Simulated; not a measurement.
# C (Fd-3m): C_i (6-fold void), q = 0

One charge state (0) of a self-interstitial in C (Fd-3m), run in a cell of 54 host atoms with 1 C put in.

Calculated with an electronic-structure code; plane-wave PAW DFT, PBEsol; relaxation and single points of a defect supercell.

**1. The starting structure**

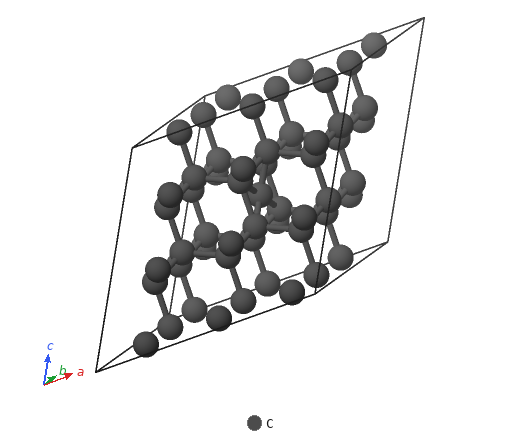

The cell as given, slightly off an axis (carbon dark grey). Bonds to atoms that aren't drawn are left out.

The cell holds 55 atoms: 55 C. Its edges and angles: a = 7.539 Å, b = 7.539 Å, c = 7.539 Å, α = 60.0°, β = 60.0°, γ = 60.0°. It derives from C (space group Fd-3m). Nearest the centre at fractional (0.708, 0.208, 0.208): C55 at 0.00 Å, C38 at 1.47 Å, C39 at 1.47 Å, C43 at 1.47 Å, C44 at 1.47 Å, C40 at 1.47 Å, C45 at 1.47 Å, C26 at 2.31 Å.

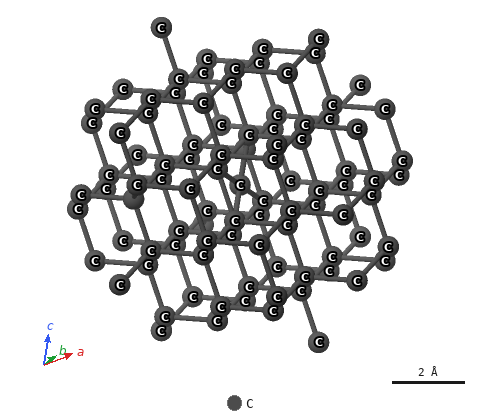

The atoms within 5 Å of the centre.

Structure file:

```xyz
55
Lattice="0.0000 5.3306 5.3306 5.3306 0.0000 5.3306 5.3306 5.3306 0.0000" Properties=species:S:1:pos:R:3 pbc="T T T"
C     0.0000    0.0000    0.0000
C     0.8884    0.8884    0.8884
C     1.7769    1.7769    0.0000
C     2.6653    2.6653    0.8884
C     3.5538    3.5538    0.0000
C     4.4422    4.4422    0.8884
C     1.7769    0.0000    1.7769
C     2.6653    0.8884    2.6653
C     3.5538    1.7769    1.7769
C     4.4422    2.6653    2.6653
C     5.3306    3.5538    1.7769
C     6.2191    4.4422    2.6653
C     3.5538    0.0000    3.5538
C     4.4422    0.8884    4.4422
C     5.3306    1.7769    3.5538
C     6.2191    2.6653    4.4422
C     7.1075    3.5538    3.5538
C     7.9960    4.4422    4.4422
C     0.0000    1.7769    1.7769
C     0.8884    2.6653    2.6653
C     1.7769    3.5538    1.7769
C     2.6653    4.4422    2.6653
C     3.5538    5.3306    1.7769
C     4.4422    6.2191    2.6653
C     1.7769    1.7769    3.5538
C     2.6653    2.6653    4.4422
C     3.5538    3.5538    3.5538
C     4.4422    4.4422    4.4422
C     5.3306    5.3306    3.5538
C     6.2191    6.2191    4.4422
C     3.5538    1.7769    5.3306
C     4.4422    2.6653    6.2191
C     5.3306    3.5538    5.3306
C     6.2191    4.4422    6.2191
C     7.1075    5.3306    5.3306
C     7.9960    6.2191    6.2191
C     0.0000    3.5538    3.5538
C     0.8884    4.4422    4.4422
C     1.7769    5.3306    3.5538
C     2.6653    6.2191    4.4422
C     3.5538    7.1075    3.5538
C     4.4422    7.9960    4.4422
C     1.7769    3.5538    5.3306
C     2.6653    4.4422    6.2191
C     3.5538    5.3306    5.3306
C     4.4422    6.2191    6.2191
C     5.3306    7.1075    5.3306
C     6.2191    7.9960    6.2191
C     3.5538    3.5538    7.1075
C     4.4422    4.4422    7.9960
C     5.3306    5.3306    7.1075
C     6.2191    6.2191    7.9960
C     7.1075    7.1075    7.1075
C     7.9960    7.9960    7.9960
C     2.2211    4.8864    4.8864
```

Known beforehand: the electronic dielectric constant, 5.87, and the static one, 5.87, from a response run on this crystal (DFPT, PBEsol) at that run's own cell.

The cell's shortest repeat is 7.5 Å.

The run is spin-polarised, with the moment locked to 2 μB.

**2. Relaxation, PBEsol**

Each atom starts 0.05 Å or so off its site in a random direction: a symmetric start keeps its symmetry, and would miss off-centre moves and Jahn–Teller distortions. Forces are taken on a 2×2×2 shifted mesh. The moment is locked at 2 μB to get this spin state; other moments, where tried, are runs of their own.

Contents of q0_M2.relax/input.yaml:

```yaml
crystal:
  lattice:
    - [0.0, 1.77688093, 1.77688093]
    - [1.77688093, 0.0, 1.77688093]
    - [1.77688093, 1.77688093, 0.0]
  atoms:
    - { symbol: C, position: [0.0, 0.0, 0.0] }
    - { symbol: C, position: [0.25, 0.25, 0.25] }
  supercell: [3, 3, 3]
  defects:
    - { interstitial: { symbol: C, position: [0.708333, 0.208333, 0.208333] } }
basis:
  ecutwfc: 420
  xc_grid: 2
hamiltonian:
  xc: pbesol
  pseudopotentials: { kind: paw, paw: { folder: soft_1 }, xc_functional: pbe }
kpoints:
  mp_grid: { grid: [2, 2, 2], shift: [0.5, 0.5, 0.5] }
magnetization:
  spin_polarized: true
  initial_magnetization: 2
  spin_locking: { lock_magnetization: hard }
scf:
  occupations: { method: fixed }
  max_iter: 60
output:
  forces: true
  charged_corrections: { epsilon: 5.87, static_epsilon: 5.87 }
relax:
  f_tol: 0.02
  max_steps: 80
  random_displacement: { amplitude: 0.05, seed: 5690 }
checkpoint:
  write: "../q0_M2.relax.run"
  compress: false
  write_wavefunctions: true
  write_every: 100000
```

The run is started by

```bash
$ dft run input.yaml --threads 4 --pin off --max-ram 15073MiB --backend cpu --events-out ev --progress --plain --runs-dir out
```

Numbers of over 12 decimals in the logs are rounded to 6 here.

The program printed:

```text
[... repeated set-up lines and file paths are left out, and long positions are rounded to six places ...]
Engine: dft, x86_64-unknown-linux-gnu
Pseudopotentials: kind: paw
Pseudopotential: C, paw, valence charge 4, recommended cutoff 420 eV (normal), soft_1/C.paw
Functional definition: PBEsol
  exchange = pbesol_x
  correlation = pbesol_c
Crystal: 55 atoms, lattice volume = 302.948 Å³
Basis set: ecut = 420 eV, 5961 PW (Γ), exchange–correlation on 108×108×108 points (8 copies of the dense FFT grid, shifted against one another)
Bands: 166, of which v1, the nominal top of the filled ones, is band 110 counted from 1 (109 counted from 0)
Symmetry: 1 space group operations
k-points: 4 of 8 (time reversal used)
Non-local potential: C, projectors of the file, l = 0: 2, l = 1: 2, l = 2: 1
PAW form: soft (Blöchl's): semilocal exchange-correlation on the pseudo side does not see the compensation charge
PAW frozen core: C, regenerated for the run's functional, and the local potential with it (the file was generated under x = pbe(κ = 0.804, μ = 0.219515), c = pbe(β = 0.066725))
PAW one-centre angular grid: C, 110 points (default); XC on 64 Gauss nodes
Initial density: superposition of atomic densities (chi_scale 0.1, normalization cell)
Starting moments: Σ|m| = 2 μB on 55 of 55 sites
Initial wavefunctions: pseudopotential atomic-orbital guess
Functional: x = pbesol(κ = 0.804, μ = 0.123457), c = pbesol(β = 0.046)
SCF iter   1: F=—  HF=-13558.717875 eV  |F-HF|=—  |Δ(HF+E_count)|=         —  Δρ=7.07e-2 (↑7.07e-2 ↓6.96e-2)  dr2=4.25e1  dr2_m=2.14e-1  M=2.000 μB ∫|m|=2.000 μB  β_m=0.30  ethr=3.10e-3  ⟨swp⟩=4.2  Hψ=4590  notcnv=0  defer=408
preconditioner: auto → Resta (q_TF=auto, 2.587 Å⁻¹)  ε∞=4.4  [insulator: Δε(μ)=0.237 eV  Ē_g=17.235 eV  n_scr=88 (ndim 8)  ℏωp=31.6 eV  f_vac=0.000  ε∞_Penn≈4.4]
spin=Collinear: Resta preconditioning applied to the charge; magnetization (m = ρ↑ − ρ↓) channel mixes plain (no charge-response kernel on spin).
SCF iter   2: F=—  HF=-13551.168659 eV  |F-HF|=—  |Δ(HF+E_count)|=    7.55e0  Δρ=5.07e-2 (↑5.07e-2 ↓5.05e-2)  dr2=2.21e1  dr2_m=1.00e-1  M=2.000 μB ∫|m|=2.000 μB  β_m=0.65  ethr=3.10e-3  ⟨swp⟩=3.5  Hψ=2300  notcnv=0  defer=421
SCF iter   3: F=—  HF=-13542.739104 eV  |F-HF|=—  |Δ(HF+E_count)|=    8.43e0  Δρ=3.99e-3 (↑3.96e-3 ↓3.99e-3)  dr2=1.07e-1  dr2_m=3.07e-4  M=2.000 μB ∫|m|=2.009 μB  β_m=0.70  ethr=3.10e-3  ⟨swp⟩=3.0  Hψ=1866  notcnv=0  defer=427
SCF iter   4: F=—  HF=-13542.779224 eV  |F-HF|=—  |Δ(HF+E_count)|=   4.01e-2  Δρ=1.59e-3 (↑1.59e-3 ↓1.57e-3)  dr2=1.30e-2  dr2_m=6.71e-5  M=2.000 μB ∫|m|=2.012 μB  β_m=0.85  ethr=4.85e-5  ⟨swp⟩=3.2  Hψ=2186  notcnv=0  defer=432
SCF iter   5: F=—  HF=-13542.790935 eV  |F-HF|=—  |Δ(HF+E_count)|=   1.17e-2  Δρ=2.11e-4 (↑2.05e-4 ↓2.11e-4)  dr2=4.95e-4  dr2_m=1.16e-6  M=2.000 μB ∫|m|=2.014 μB  β_m=0.81  ethr=5.93e-6  ⟨swp⟩=3.0  Hψ=1936  notcnv=0  defer=432
SCF iter   6: F=—  HF=-13542.790816 eV  |F-HF|=—  |Δ(HF+E_count)|=   1.19e-4  Δρ=5.11e-5 (↑5.11e-5 ↓5.03e-5)  dr2=1.70e-5  dr2_m=1.81e-7  M=2.000 μB ∫|m|=2.014 μB  β_m=0.85  ethr=2.25e-7  ⟨swp⟩=2.0  Hψ=1781  notcnv=0  defer=426
SCF iter   7: F=-13542.790827 eV  HF=-13542.790827 eV  |F-HF|=4.75e-7  |Δ(HF+E_count)|=   1.12e-5  Δρ=1.37e-5 (↑1.37e-5 ↓1.27e-5)  dr2=1.57e-6  dr2_m=2.13e-8  M=2.000 μB ∫|m|=2.014 μB  ethr=4.55e-9  ⟨swp⟩=4.0  Hψ=3206  notcnv=0
SCF 1 converged in 7 iterations: F = -13542.790827 eV  dr2 = 1.57e-6
  greatest PAW one-centre occupation: 0.764 electrons in one spin orbital (limit 2), on the C atom at site 54 (counted from 0), in its partial waves of l = 0
relax step   1: F+E_penalty+E_count = -13542.79082689 eV  Δ(F+E_penalty+E_count) = +0.000e0 eV  max|allowed force component| = 6.769e0 eV/Å  Δτ_max = 0.0000 Å  (7 SCF iters, dr2 threshold 1.00e-5 eV, accepted)
[... the SCF cycles and remarks between the steps are left out from here to the last step ...]
relax step   2: F+E_penalty+E_count = -13546.59432755 eV  Δ(F+E_penalty+E_count) = -3.804e0 eV  max|allowed force component| = 4.001e0 eV/Å  Δτ_max = 0.0703 Å  (6 SCF iters, dr2 threshold 1.00e-4 eV, accepted)
relax step   3: F+E_penalty+E_count = -13549.14853667 eV  Δ(F+E_penalty+E_count) = -2.554e0 eV  max|allowed force component| = 4.671e0 eV/Å  Δτ_max = 0.2000 Å  (7 SCF iters, dr2 threshold 1.00e-4 eV, accepted)
relax step   4: F+E_penalty+E_count = -13550.29573290 eV  Δ(F+E_penalty+E_count) = -1.147e0 eV  max|allowed force component| = 4.612e0 eV/Å  Δτ_max = 0.2000 Å  (6 SCF iters, dr2 threshold 1.00e-4 eV, accepted)
relax step   5: F+E_penalty+E_count = -13551.65129521 eV  Δ(F+E_penalty+E_count) = -1.356e0 eV  max|allowed force component| = 3.107e0 eV/Å  Δτ_max = 0.1937 Å  (6 SCF iters, dr2 threshold 1.00e-4 eV, accepted)
relax step   6: F+E_penalty+E_count = -13552.93513635 eV  Δ(F+E_penalty+E_count) = -1.284e0 eV  max|allowed force component| = 2.076e0 eV/Å  Δτ_max = 0.2000 Å  (6 SCF iters, dr2 threshold 1.00e-4 eV, accepted)
relax step   7: F+E_penalty+E_count = -13554.03297862 eV  Δ(F+E_penalty+E_count) = -1.098e0 eV  max|allowed force component| = 2.234e0 eV/Å  Δτ_max = 0.2000 Å  (6 SCF iters, dr2 threshold 1.00e-4 eV, accepted)
relax step   8: F+E_penalty+E_count = -13554.50841723 eV  Δ(F+E_penalty+E_count) = -4.754e-1 eV  max|allowed force component| = 4.526e-1 eV/Å  Δτ_max = 0.1930 Å  (6 SCF iters, dr2 threshold 1.00e-4 eV, accepted)
relax step   9: F+E_penalty+E_count = -13554.53056389 eV  Δ(F+E_penalty+E_count) = -2.215e-2 eV  max|allowed force component| = 2.995e-1 eV/Å  Δτ_max = 0.0148 Å  (5 SCF iters, dr2 threshold 1.28e-5 eV, accepted)
relax step  10: F+E_penalty+E_count = -13554.53271913 eV  Δ(F+E_penalty+E_count) = -2.155e-3 eV  max|allowed force component| = 4.014e-2 eV/Å  Δτ_max = 0.0119 Å  (5 SCF iters, dr2 threshold 5.61e-6 eV, accepted)
SCF iter   1: F=—  HF=-13554.533070 eV  |F-HF|=—  |Δ(HF+E_count)|=         —  Δρ=1.78e-4 (↑1.78e-4 ↓1.34e-4)  dr2=1.27e-4  dr2_m=2.46e-5  M=2.000 μB ∫|m|=2.039 μB  β_m=0.30  ethr=8.26e-7  ⟨swp⟩=5.0  Hψ=2641  notcnv=0  defer=432
SCF iter   2: F=—  HF=-13554.533064 eV  |F-HF|=—  |Δ(HF+E_count)|=   6.03e-6  Δρ=1.25e-4 (↑1.25e-4 ↓9.32e-5)  dr2=5.73e-5  dr2_m=1.28e-5  M=2.000 μB ∫|m|=2.039 μB  β_m=0.63  ethr=5.78e-8  ⟨swp⟩=1.5  Hψ=1396  notcnv=0  defer=423
SCF iter   3: F=—  HF=-13554.532882 eV  |F-HF|=—  |Δ(HF+E_count)|=   1.82e-4  Δρ=1.09e-5 (↑1.09e-5 ↓9.61e-6)  dr2=3.44e-7  dr2_m=1.42e-7  M=2.000 μB ∫|m|=2.039 μB  β_m=0.68  ethr=2.60e-8  ⟨swp⟩=2.4  Hψ=1802  notcnv=0  defer=403
iter 4 did not close the SCF: its close was put off for a magnetic moment that had not settled (scf_convergence_deferred on its scf_iter line)
SCF iter   4: F=-13554.532882 eV  HF=-13554.532882 eV  |F-HF|=1.13e-8  |Δ(HF+E_count)|=   1.80e-7  Δρ=3.34e-6 (↑3.02e-6 ↓3.34e-6)  dr2=3.64e-8  dr2_m=1.23e-8  M=2.000 μB ∫|m|=2.039 μB  β_m=0.79  ethr=4.55e-11  ⟨swp⟩=4.5  Hψ=3300  notcnv=0
SCF iter   5: F=-13554.532882 eV  HF=-13554.532882 eV  |F-HF|=1.80e-10  |Δ(HF+E_count)|=   1.96e-8  Δρ=6.28e-7 (↑4.90e-7 ↓6.28e-7)  dr2=1.57e-9  dr2_m=3.66e-10  M=2.000 μB ∫|m|=2.039 μB  ethr=1.65e-11  ⟨swp⟩=1.0  Hψ=3159  notcnv=0
SCF 11 converged in 5 iterations: F = -13554.532882 eV  dr2 = 1.57e-9
relax step  11: F+E_penalty+E_count = -13554.53288186 eV  Δ(F+E_penalty+E_count) = -1.627e-4 eV  max|allowed force component| = 1.269e-2 eV/Å  Δτ_max = 0.0021 Å  (5 SCF iters, accepted)
NSCF: frozen V_eff on 4 k-points
the band table was solved once a step of the walk had ended and its energy, with any forces and stress, was formed, with the checks that follow a solve (7073 applications of the Hamiltonian). They found nothing against the state; [...]
SCF converged after 5 iterations
Magnetization: 2.0000 μB (111.0000 up, 109.0000 down)
Absolute magnetization: 2.0398 μB (∫|ρ↑−ρ↓|, with the PAW one-centre terms)
Spin contamination: 0.0038 ħ² per cell (⟨S²⟩ above its minimum at these occupations)
Per-site moments (μB) at R_I (Å): [(0.019602, 0.609469), (0.00317099, 0.628748), (0.00138561, 0.632858), [... 52 left out ...]
Free energy (F): -13554.532882 eV
Harris-Foulkes:  -13554.532882 eV  (|F-HF|=1.80e-10)
Internal energy: -13554.532882 eV  (E = F + TS)
E sigma→0 (E₀):  -13554.532882 eV
Fermi energy:    15.778786 (↑ 15.778786, ↓ 13.454690) eV
--- Per-component energies (eV) ---
  E_band       = 1027.930751
  E_kinetic    = 5000.305528
  E_local      = -3033.594394  (includes V_loc(G=0)·N_el)
  E_nonlocal   = 1275.668620
  E_hartree    = 735.038152
  E_xc         = -2622.127395
  E_vxc        = -3249.162982  (∫ρ·V_xc dr)
  E_paw        = -5289.228898  (= ΣΔE_a)
  E_vpaw       = -435.363532  (= ΣTr[D̂ρ^β])
  E_aug_tail   = 0.001094  (compensation charges beyond the density's cutoff)
  E_ewald      = -9621.756116
  E_core_change = 1.160527  (= ΣΔE_core)
  E_smearing   = -0.000000  (= −TS)
  E_closure    = 0.000000  (closes the sum)
  Σ components = -13554.532882   (vs F -13554.532882, Δ=0.00e0)
--- Forces (eV/Å), atoms counted from 1 ---
  atom   1  C      0.00099106     0.00006269     0.00091470
  atom   2  C      0.00227170    -0.00040547    -0.00064187
  [... 19 atoms left out ...]
  atom  22  C      0.00100998     0.00164820    -0.00050939
  [... 3 atoms left out ...]
  atom  26  C      0.00714655     0.00371349    -0.00362578
  [... 11 atoms left out ...]
  atom  38  C     -0.00729051    -0.00159974    -0.00403802
  atom  39  C      0.00336557     0.00062032    -0.00143820
  atom  40  C      0.00038811    -0.00064273     0.00241216
  [... 2 atoms left out ...]
  atom  43  C      0.01166599    -0.01269308     0.00524172
  atom  44  C      0.00310735     0.00105057     0.00277202
  atom  45  C      0.00219643     0.00052483    -0.00246389
  [... 9 atoms left out ...]
  atom  55  C     -0.00384995     0.00888076     0.00388896
  max |Σ_I F_I| component: 1.33e-5 eV/Å
--- Band table (eV; the first three rows and the last of 8) ---
  k-point 0 ↑: bands = ["-8.0084", "-6.5067", "-5.6328", "-5.4705", [... 158 left out ...] "24.9560", "24.9981", "25.1025", "25.3272"]
  k-point 1 ↑: bands = ["-7.5320", "-6.9800", "-6.4575", "-5.9383", [... 158 left out ...] "24.0853", "24.1669", "24.2369", "24.3108"]
  [... further k-points left out ...]
--- Relaxed structure (11 steps of the walk, 11 accepted, 0 SCFs on fresh bases) ---
  F+E_penalty+E_count = -13554.53288186 eV   max|allowed force component| = 1.269e-2 eV/Å
  atoms:
    - { symbol: C, position: [0.010385, -0.013141, 0.007206] }
    - { symbol: C, position: [0.091637, 0.075416, 0.089322] }
    [... 19 atoms left out ...]
    - { symbol: C, position: [0.420257, 0.081737, 0.416325] }
    [... 3 atoms left out ...]
    - { symbol: C, position: [0.390159, 0.432471, 0.076692] }
    [... 11 atoms left out ...]
    - { symbol: C, position: [0.769845, 0.052746, 0.105434] }
    - { symbol: C, position: [0.671652, -0.013166, 0.345963] }
    - { symbol: C, position: [0.753761, 0.075407, 0.427211] }
    [... 2 atoms left out ...]
    - { symbol: C, position: [0.607465, 0.390227, -0.056986] }
    - { symbol: C, position: [0.769720, 0.403948, 0.105298] }
    - { symbol: C, position: [0.671640, 0.327267, 0.345918] }
    [... 9 atoms left out ...]
    - { symbol: C, position: [0.727886, 0.270093, 0.063697] }
```

Elapsed: 77 s, on 4 threads of Intel Xeon Platinum 8375C at 2.90GHz (Ice Lake), shared host; peak memory 1.6 GiB.

Step by step:

```csv
step,energy less that of the first step (eV),largest force component (eV/Å)
1,0.0000,6.7694
2,-3.8035,4.0012
3,-6.3577,4.6708
4,-7.5049,4.6117
5,-8.8605,3.1075
6,-10.1443,2.0758
7,-11.2422,2.2340
8,-11.7176,0.4526
9,-11.7397,0.2995
10,-11.7419,0.0401
11,-11.7421,0.0127
```

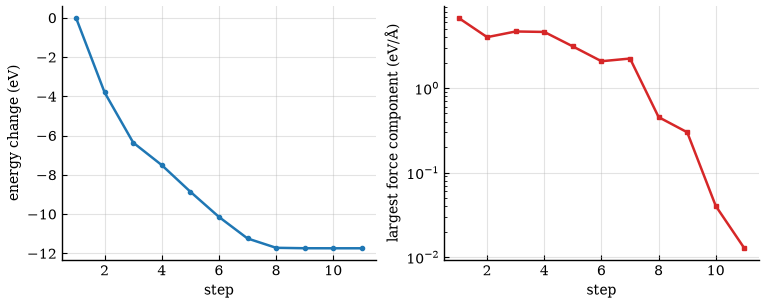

Energy and largest force along the relaxation.

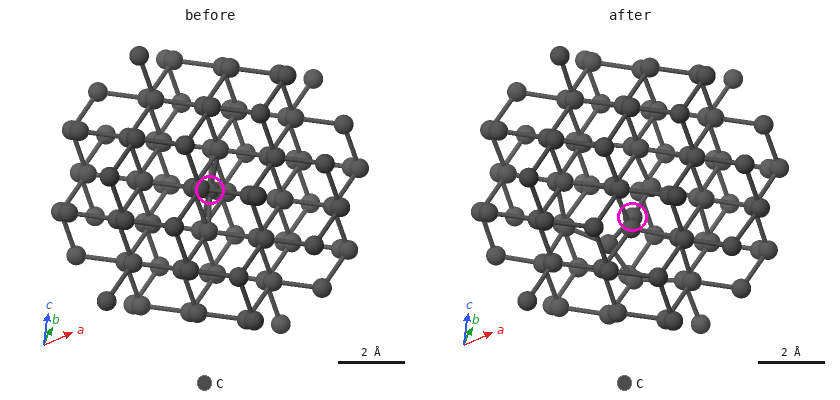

Before and after: the atoms that start within 5 Å of the centre. C55, which moves most, is ringed if it is among them.

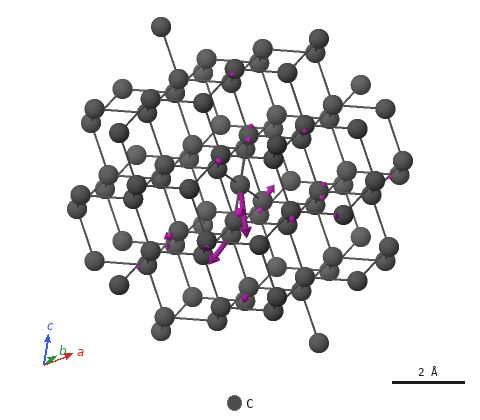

Displacements in the relaxation from the typed sites near the centre, exaggerated, the mean shift taken out; the longest in the cell stands for 0.91 Å.

The atoms that moved most (Å, from the sites as typed, ahead of the random displacement, the mean shift of all atoms taken out):

```csv
atom,dx,dy,dz,length
C55,-0.435,-0.666,0.436,0.907
C43,0.006,-0.618,-0.010,0.618
C38,-0.039,0.225,-0.055,0.235
C44,0.056,0.223,0.039,0.233
C26,0.055,-0.176,-0.055,0.192
C48,-0.039,-0.175,0.039,0.184
C39,0.003,0.095,-0.041,0.104
C45,0.041,0.095,-0.004,0.103
```

The largest force component ends at 0.0127 eV/Å, within the tolerance of 0.02 eV/Å. The energy fell by 11.74 eV, counted from the randomly displaced start.

Neighbours of C55 at the end:

```csv
atom,distance (Å)
C43,1.285
C38,1.396
C44,1.396
C45,2.174
C39,2.174
C7,2.174
C1,2.175
C26,2.178
C48,2.179
```

Among the bonds that opened: C43–C44 1.54 to 2.18 Å; C43–C38 1.54 to 2.18 Å.

(Part 1 of 2 ends here.)

[Logs are printed without paths, hosts, clocks, repeated set-up lines and the standing remarks that a program may print on its own settings, such as how far it seeks lower states.]

[Hosts, paths, dates, database ids (printed as entryN), source tags and the programs' standing remarks are cut or masked in the printed files.]

[A defect's name tells the site on which it was built; relaxed atoms can leave that site.]

[For some hosts the program warned that the k-mesh of the response run may be too coarse for force constants and the static dielectric constant; such warnings are not shown here.]
